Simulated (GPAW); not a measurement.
# SnS: electron bands

A single layer of SnS with a rectangular cell, 2.9 Å from its lowest to its highest nuclei, with a = 3.987 Å and b = 4.334 Å in the plane. The plot shows bands taken from a PBE calculation by GPAW (a plane-wave cutoff of 450 eV). Dots are the computed points. Zero is the top of the valence band.

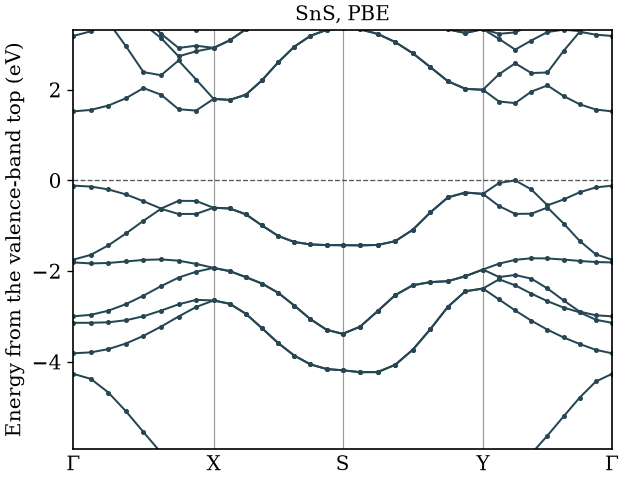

## Read from the plot

1. Where on the path is the highest filled state?
2. Where does the lowest empty state lie?
3. Is the gap on this path direct, and how large is it?

## Answers

1. Between Y and Γ (about 25 % of the way from Y).
2. At Γ.
3. Indirect, 1.52 eV; the smallest vertical gap is 1.64 eV.

PBE as a rule gives too small a gap, so the measured one is probably larger. Spin–orbit coupling is left out.

Wall times in the study that this comes from, which may hold more runs than are used here (GPAW, PBE, SnS, 4 atoms, cutoff 450 eV):

| run | k-mesh | hardware | wall time |
| --- | --- | --- | --- |
| SCF | 8×8×1 | 8 MPI ranks of Arm Neoverse V1, shared host | 47 s |
| bands | – | 8 MPI ranks of Arm Neoverse V1, overloaded host | 92 s |

Each time is that of one step. Some steps read the files of earlier runs, which need not all be listed here.
